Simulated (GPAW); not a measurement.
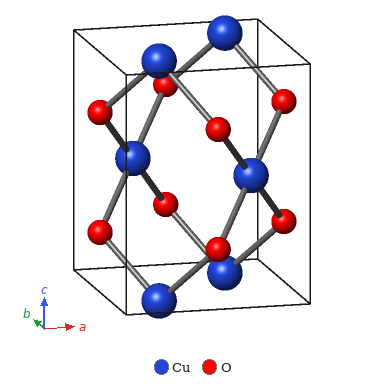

System: CuO, space group Cccm (No. 66). The picture shows the conventional cell.

Starting cell:
```cif
data_structure
_symmetry_space_group_name_H-M 'P 1'
_symmetry_Int_Tables_number 1
_cell_length_a 2.9329
_cell_length_b 2.9329
_cell_length_c 5.1559
_cell_angle_alpha 90.000
_cell_angle_beta 90.000
_cell_angle_gamma 94.493
_cell_volume 44.21
loop_
_atom_site_label
_atom_site_type_symbol
_atom_site_fract_x
_atom_site_fract_y
_atom_site_fract_z
_atom_site_occupancy
Cu1 Cu 0.50000 0.00000 0.00000 1
Cu2 Cu 0.00000 0.50000 0.50000 1
O1 O 0.50000 0.50000 0.25000 1
O2 O 0.50000 0.50000 0.75000 1
```

Computed with GPAW 26.7.0: PAW DFT in plane waves, on a grid or in atomic orbitals, no spin polarisation; energies at scaled volumes of the given cell, shape and fractions fixed, counted from the fit's minimum, third-order Birch-Murnaghan fit. Level: LDA.

- k mesh: 6×6×4
- occupations: Fermi–Dirac
- smearing width: 0.05 eV
- potentials: GPAW PAW data sets (gpaw data 1.2.1)
- wave cutoff: 800 eV
- program settings: basis pw

Describe the result: the energy and pressure against volume. The volume takes the values 10.39, 10.61, 10.83, 11.05, 11.27, 11.50, 11.72 Å³/atom.

A third-order Birch–Murnaghan fit gives V0 = 10.40 Å³/atom, B0 = 193 GPa and B′ = 4.7. The energy rises from 0.00 meV/atom at volume 10.39 Å³/atom to 79.95 meV/atom at 11.72 Å³/atom. The pressure falls from −0.56 GPa at volume 10.39 Å³/atom to −18.03 GPa at 11.72 Å³/atom.

| volume (Å³/atom) | energy (meV/atom) | pressure (GPa) |
| --- | --- | --- |
| 10.39 | 0.00 | −0.56 |
| 10.61 | 2.51 | −4.43 |
| 10.83 | 10.02 | −7.86 |
| 11.05 | 22.03 | −10.89 |
| 11.27 | 37.99 | −13.58 |
| 11.50 | 57.41 | −15.94 |
| 11.72 | 79.95 | −18.03 |

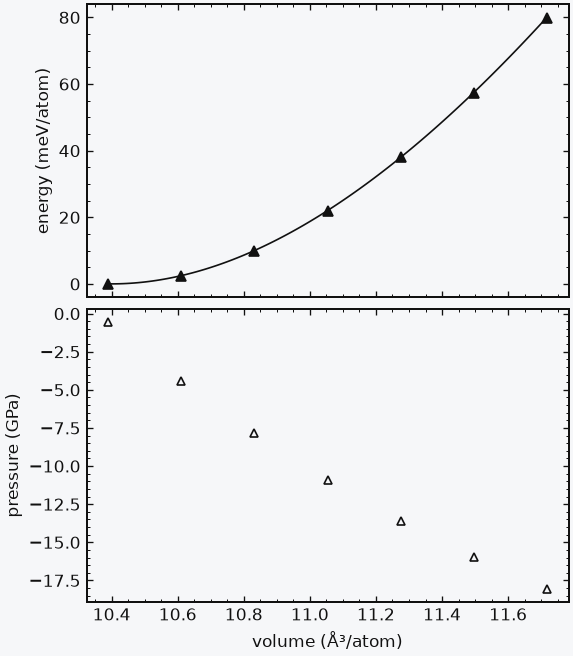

Keep in mind: the fit and the printed pressures don't fully agree, or the minimum lies near the end of the range; shape and atomic fractions are frozen while scaling, which makes layered, chain and framework solids too stiff.

Run time: the LDA equation of state behind this (4 atoms in its input) took 8 min (wall time) on one thread of Arm Neoverse V2. The host was shared, so the time is rough.
